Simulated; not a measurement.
# Co on the Al site in AlN: how the atoms around it move

Co on the Al site in AlN, a crystal with space group P6₃mc: charge state −1, in a supercell of 72 atoms whose total spin moment was set to 3 μB. The atoms were relaxed with r²SCAN.

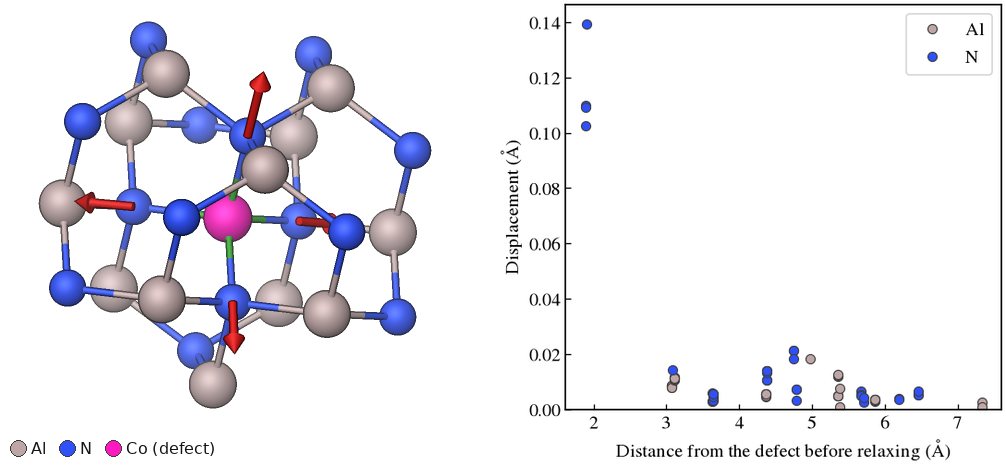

Left: the surroundings of the defect before relaxing, with arrows 11 times as long as the displacements. Right: how far each other atom moves.

The nearest neighbours of the Co atom are four N. Their distance from it grows from 1.89 to 2.01 Å on average. The largest displacement of another atom is 0.14 Å; beyond 4.7 Å, half the shortest distance between a defect and its periodic image, no atom moves by more than 0.03 Å.

Run time: 2.5 min on 4 threads of Arm Neoverse V2, shared host (relaxation of atoms, r2SCAN, spin-polarised, Al35CoN36, 72 atoms, charge -1, k-mesh 1×1×1, cutoff 500 eV).
